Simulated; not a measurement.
# Ethylene carbonate (C₃H₄O₃): one molecule under many settings

How do the results and run time of ethylene carbonate (C₃H₄O₃) respond when the settings are drawn wide?

Program: an electronic-structure code, Gaussian basis. Level of theory: the settings change from run to run. These are calculated values, not measurements.

### Step 1. The molecule

The structure was relaxed beforehand with PBE0-D4 in a triple-zeta def2 set.

SMILES `O=C1OCCO1`, 10 atoms, charge 0, spin multiplicity 1.

Atoms are counted from 1 here; the program's logs count them from 0.

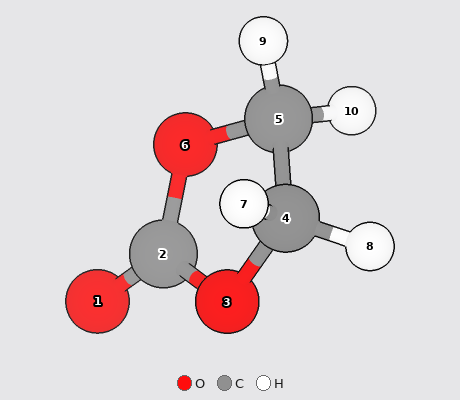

The geometry (oxygen red, carbon grey, hydrogen white); atoms are numbered from 1 in the order of the file.

### Step 2. PBEsol/pcseg-2

This run has unrestricted orbitals, D3(BJ) dispersion, the search for lower states set to light.

in.yaml

```yaml
crystal:
  periodic: [false, false, false]
  atoms:
    - {symbol: O, position_ang: [-1.440825, -0.485608, 2.202699]}
    - {symbol: C, position_ang: [-0.800403, -0.273341, 1.229493]}
    - {symbol: O, position_ang: [-0.833362, -1.021166, 0.106398]}
    - {symbol: C, position_ang: [0.183820, -0.585186, -0.784975]}
    - {symbol: C, position_ang: [0.520942, 0.803103, -0.260255]}
    - {symbol: O, position_ang: [0.066398, 0.751112, 1.085089]}
    - {symbol: H, position_ang: [1.029829, -1.274793, -0.722221]}
    - {symbol: H, position_ang: [-0.210786, -0.584055, -1.800114]}
    - {symbol: H, position_ang: [1.587280, 1.024715, -0.266030]}
    - {symbol: H, position_ang: [-0.019796, 1.593920, -0.786984]}
basis:
  gaussian: {orbitals: pcseg-2}
magnetization: {spin_polarized: true, initial_magnetization: 0}
hamiltonian: {xc: {name: PBEsol}, dispersion: d3bj}
scf: {lower_state_search: light}
output: {forces: true}
```

On the command line:

```sh
$ dft run in.yaml --threads 4 --pin off --events-out ev --progress --plain --max-ram 10444MiB
```

Standard output (excerpt; [...] marks lines left out):

```text
Functional definition: PBEsol
  name "PBEsol"
  cite "Perdew et al., Phys. Rev. Lett. 100, 136406 (2008) doi:10.1103/PhysRevLett.100.136406"
  cite "Perdew, Burke & Ernzerhof, Phys. Rev. Lett. 77, 3865 (1996) doi:10.1103/PhysRevLett.77.3865"
  parent pbesol
[...]
1150 factors; their error is unknown
[...]
mean field -9277.45553919 eV, -340.9402025801 hartree, gradient 1.6e-5 eV, S^2 0.000000; 0 other end points of the search recorded, 0 dependent functions left out
[...]
reference -9277.45558347 eV, -340.9402042072 hartree; 23, 23 occupied and 213, 213 virtual orbitals, 1150 factors
Total energy: -9277.52063478 eV, -340.9425947988 hartree
Atom 0 at    -1.440825    -0.485608     2.202699 Å, force    -0.583252    -0.194000     0.887121 eV/Å
Atom 1 at    -0.800403    -0.273341     1.229493 Å, force     0.193436     0.065686    -0.295867 eV/Å
Atom 2 at    -0.833362    -1.021166     0.106398 Å, force    -0.211733    -0.405071    -0.335707 eV/Å
Atom 3 at     0.183820    -0.585186    -0.784975 Å, force     0.013711     0.150568     0.079846 eV/Å
Atom 4 at     0.520942     0.803103    -0.260255 Å, force    -0.047256    -0.161585    -0.028866 eV/Å
Atom 5 at     0.066398     0.751112     1.085089 Å, force     0.308295     0.436072     0.189956 eV/Å
Atom 6 at     1.029829    -1.274793    -0.722221 Å, force     0.270859    -0.218483     0.014379 eV/Å
Atom 7 at    -0.210786    -0.584055    -1.800114 Å, force    -0.108952     0.000290    -0.323064 eV/Å
Atom 8 at     1.587280     1.024715    -0.266030 Å, force     0.332492     0.073818    -0.016604 eV/Å
Atom 9 at    -0.019796     1.593920    -0.786984 Å, force    -0.167599     0.252705    -0.171194 eV/Å
Dipole moment:     0.594864     0.197202    -0.904049 e Å
```

Wall time 3.7 s (4 threads of Arm Neoverse V2, shared host); peak memory 0.34 GiB.

Largest force 1.079 eV/Å, dipole 5.28 D, ⟨S²⟩ 0.000.

### Step 3. SVWN5/pcseg-2

This run has atoms shaken by 0.15 Å.

in.yaml

```yaml
crystal:
  periodic: [false, false, false]
  atoms:
    - {symbol: O, position_ang: [-1.208592, -0.518968, 2.304782]}
    - {symbol: C, position_ang: [-0.917864, -0.239578, 1.524355]}
    - {symbol: O, position_ang: [-1.250703, -1.086192, 0.138518]}
    - {symbol: C, position_ang: [0.009905, -0.471059, -0.649497]}
    - {symbol: C, position_ang: [0.812368, 0.911585, -0.169704]}
    - {symbol: O, position_ang: [0.386779, 0.664464, 1.025868]}
    - {symbol: H, position_ang: [0.789322, -1.312999, -0.514772]}
    - {symbol: H, position_ang: [-0.059216, -0.568126, -1.723645]}
    - {symbol: H, position_ang: [1.468345, 1.022255, -0.419956]}
    - {symbol: H, position_ang: [-0.145559, 1.257456, -0.560453]}
basis:
  gaussian: {orbitals: pcseg-2}
hamiltonian: {xc: {name: SVWN5}}
output: {forces: true}
```

The command is unchanged.

Standard output (excerpt; [...] marks lines left out):

```text
Functional definition: SVWN5
  name "SVWN5"
  cite "Dirac, Proc. Camb. Phil. Soc. 26, 376 (1930) doi:10.1017/S0305004100016108"
  cite "Slater, Phys. Rev. 81, 385 (1951) doi:10.1103/PhysRev.81.385"
  cite "Vosko, Wilk & Nusair, Can. J. Phys. 58, 1200 (1980) doi:10.1139/p80-159"
[...]
1150 factors; their error is unknown
[...]
mean field -9229.11814922 eV, -339.1638362629 hartree, gradient 3.5e-5 eV, S^2 0.000000; 0 other end points of the search recorded, 0 dependent functions left out
[...]
reference -9229.11818896 eV, -339.1638377232 hartree; 23, 23 occupied and 213, 213 virtual orbitals, 1150 factors
Total energy: -9229.11818896 eV, -339.1638377232 hartree
Atom 0 at    -1.208592    -0.518968     2.304782 Å, force   -25.928602   -22.985381    71.283988 eV/Å
Atom 1 at    -0.917864    -0.239578     1.524355 Å, force    27.759508    21.890537   -74.630705 eV/Å
Atom 2 at    -1.250703    -1.086192     0.138518 Å, force     4.197039     5.202964    -0.240099 eV/Å
Atom 3 at     0.009905    -0.471059    -0.649497 Å, force     2.186494    -5.114247    -1.061727 eV/Å
Atom 4 at     0.812368     0.911585    -0.169704 Å, force   -47.474500   -10.503520    11.135379 eV/Å
Atom 5 at     0.386779     0.664464     1.025868 Å, force    -0.375498     0.563099    10.265721 eV/Å
Atom 6 at     0.789322    -1.312999    -0.514772 Å, force    -0.790458     0.805952     0.472209 eV/Å
Atom 7 at    -0.059216    -0.568126    -1.723645 Å, force    -1.357796     0.354838    -0.741222 eV/Å
Atom 8 at     1.468345     1.022255    -0.419956 Å, force    40.952039     6.446266   -14.869928 eV/Å
Atom 9 at    -0.145559     1.257456    -0.560453 Å, force     0.831773     3.339492    -1.613615 eV/Å
Dipole moment:     0.181022     0.131176    -0.108112 e Å
```

Wall time 1.8 s (4 threads of Arm Neoverse V2, shared host); peak memory 0.27 GiB.

Largest force 82.580 eV/Å, dipole 1.19 D.

### Step 4. B3LYP5/cc-pVDZ

This run has multiplicity 3, restricted open-shell orbitals, atoms shaken by 0.08 Å, finite nuclei.

in.yaml

```yaml
crystal:
  periodic: [false, false, false]
  atoms:
    - {symbol: O, position_ang: [-1.503650, -0.578205, 2.124707]}
    - {symbol: C, position_ang: [-0.597641, -0.340596, 1.111906]}
    - {symbol: O, position_ang: [-0.783057, -1.115241, 0.126613]}
    - {symbol: C, position_ang: [0.320484, -0.520937, -0.760808]}
    - {symbol: C, position_ang: [0.506676, 0.921876, -0.236629]}
    - {symbol: O, position_ang: [0.078100, 0.677370, 1.059355]}
    - {symbol: H, position_ang: [0.962916, -1.290187, -0.642457]}
    - {symbol: H, position_ang: [-0.328886, -0.590213, -1.696363]}
    - {symbol: H, position_ang: [1.474784, 1.193623, -0.312166]}
    - {symbol: H, position_ang: [-0.076861, 1.504863, -0.685569]}
basis:
  gaussian: {orbitals: cc-pVDZ, nuclear_model: gaussian}
magnetization: {spin_polarized: false, initial_magnetization: 2}
hamiltonian: {xc: {name: B3LYP5}}
```

Launched as before.

Standard output (excerpt; [...] marks lines left out):

```text
Functional definition: B3LYP5
  name "B3LYP5"
  cite "Stephens, Devlin, Chabalowski & Frisch, J. Phys. Chem. 98, 11623 (1994) doi:10.1021/j100096a001"
  cite "Becke, Phys. Rev. A 38, 3098 (1988) doi:10.1103/PhysRevA.38.3098"
  cite "Lee, Yang & Parr, Phys. Rev. B 37, 785 (1988) doi:10.1103/PhysRevB.37.785"
  cite "Vosko, Wilk & Nusair, Can. J. Phys. 58, 1200 (1980) doi:10.1139/p80-159"
[...]
948 factors; integrals over basis functions are off by at most 9.0e-4 eV
[...]
mean field -9304.95870145 eV, -341.9509251508 hartree, gradient 8.0e-6 eV, S^2 2.000000; 6 other end points of the search recorded, 0 dependent functions left out
reference -9304.95888996 eV, -341.9509320784 hartree; 24, 22 occupied and 80, 82 virtual orbitals, 948 factors
Total energy: -9304.95888996 eV, -341.9509320784 hartree
```

Run time: 6 s. Hardware: 4 threads of Arm Neoverse V2, shared host; peak memory 0.3 GiB.

### Step 5. B3LYP5/cc-pVTZ-DK

Set apart from the defaults: multiplicity 3, density fitting with def2-universal-jkfit, a grid of angular degree 11, a point charge of -1.00 e beside it.

in.yaml

```yaml
crystal:
  periodic: [false, false, false]
  atoms:
    - {symbol: O, position_ang: [-1.440825, -0.485608, 2.202699]}
    - {symbol: C, position_ang: [-0.800403, -0.273341, 1.229493]}
    - {symbol: O, position_ang: [-0.833362, -1.021166, 0.106398]}
    - {symbol: C, position_ang: [0.183820, -0.585186, -0.784975]}
    - {symbol: C, position_ang: [0.520942, 0.803103, -0.260255]}
    - {symbol: O, position_ang: [0.066398, 0.751112, 1.085089]}
    - {symbol: H, position_ang: [1.029829, -1.274793, -0.722221]}
    - {symbol: H, position_ang: [-0.210786, -0.584055, -1.800114]}
    - {symbol: H, position_ang: [1.587280, 1.024715, -0.266030]}
    - {symbol: H, position_ang: [-0.019796, 1.593920, -0.786984]}
basis:
  gaussian: {orbitals: cc-pVTZ-DK, fitting: {mean_field: def2-universal-jkfit}, final_grid: {core_spheres: 5, valence_spheres: 4, degree: 11}, point_charges: [{charge: -1.00, position_ang: [4.187, -0.563, -0.265]}]}
magnetization: {spin_polarized: true, initial_magnetization: 2}
hamiltonian: {xc: {name: B3LYP5}}
output: {forces: true}
```

Launched as before.

Standard output (excerpt; [...] marks lines left out):

```text
Functional definition: B3LYP5
  name "B3LYP5"
  cite "Stephens, Devlin, Chabalowski & Frisch, J. Phys. Chem. 98, 11623 (1994) doi:10.1021/j100096a001"
  cite "Becke, Phys. Rev. A 38, 3098 (1988) doi:10.1103/PhysRevA.38.3098"
  cite "Lee, Yang & Parr, Phys. Rev. B 37, 785 (1988) doi:10.1103/PhysRevB.37.785"
  cite "Vosko, Wilk & Nusair, Can. J. Phys. 58, 1200 (1980) doi:10.1139/p80-159"
[...]
528 factors; integrals over basis functions are off by at most 9.3e-1 eV
[...]
mean field -9315.51082448 eV, -342.3387085196 hartree, gradient 6.2e-6 eV, S^2 2.006839; 5 other end points of the search recorded, 0 dependent functions left out
[...]
reference -9315.51098717 eV, -342.3387144983 hartree; 24, 22 occupied and 212, 214 virtual orbitals, 528 factors
Total energy: -9315.51098717 eV, -342.3387144983 hartree
Relativity: scalar
Atom 0 at    -1.440825    -0.485608     2.202699 Å, force    -6.272682    -2.123658     9.714201 eV/Å
Atom 1 at    -0.800403    -0.273341     1.229493 Å, force     5.314483     2.077200    -8.722670 eV/Å
Atom 2 at    -0.833362    -1.021166     0.106398 Å, force    -1.161441    -2.125813    -2.027221 eV/Å
Atom 3 at     0.183820    -0.585186    -0.784975 Å, force     0.458570    -0.536176     0.340908 eV/Å
Atom 4 at     0.520942     0.803103    -0.260255 Å, force    -0.177593     0.254211     0.154138 eV/Å
Atom 5 at     0.066398     0.751112     1.085089 Å, force     2.019641     2.209897     0.822670 eV/Å
Atom 6 at     1.029829    -1.274793    -0.722221 Å, force     0.171083     0.236125    -0.066306 eV/Å
Atom 7 at    -0.210786    -0.584055    -1.800114 Å, force    -0.089860    -0.061737    -0.071802 eV/Å
Atom 8 at     1.587280     1.024715    -0.266030 Å, force     0.152045    -0.076890     0.098604 eV/Å
Atom 9 at    -0.019796     1.593920    -0.786984 Å, force    -0.110266     0.054045    -0.160796 eV/Å
Dipole moment:     0.780227     0.137437    -0.744697 e Å
```

Run time: 10 s. Hardware: 4 threads of Arm Neoverse V2, shared host; peak memory 0.48 GiB.

Largest force 11.757 eV/Å, dipole 5.22 D, ⟨S²⟩ 2.007.

(Continued in part 2 of 2.)
